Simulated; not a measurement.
# Cu₂Se: crystal structure

Cu₂Se (space group Fm3̄m, No. 225), with a = 5.651 Å. The picture shows the structure after relaxing cell and atoms with LDA.

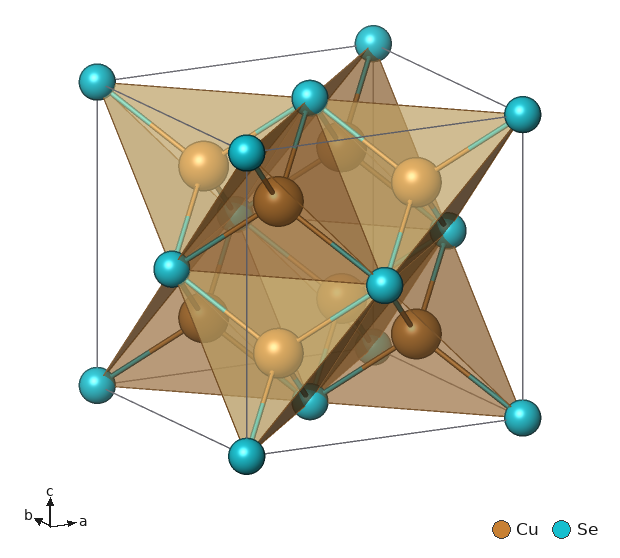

The Cu atoms sit inside the shaded polyhedra. The frame is the conventional cell.

Each Cu has four Se neighbours, 2.45 Å away, at the corners of a regular tetrahedron. The CuSe₄ tetrahedra share edges and corners with one another. Each Se is bound to eight Cu. The bonds link all atoms into one three-dimensional net.

With 4 formula units in a cell of 180.5 Å³ the density is 7.58 g/cm³. The structure is taken as given: this run doesn't tell whether it is the form that the compound takes at room conditions.

Run time: 6.3 s on 4 threads of Arm Neoverse V1, shared host (cell relaxation, LDA, Cu2Se, 3 atoms, k-mesh 10×10×10, cutoff 420 eV).
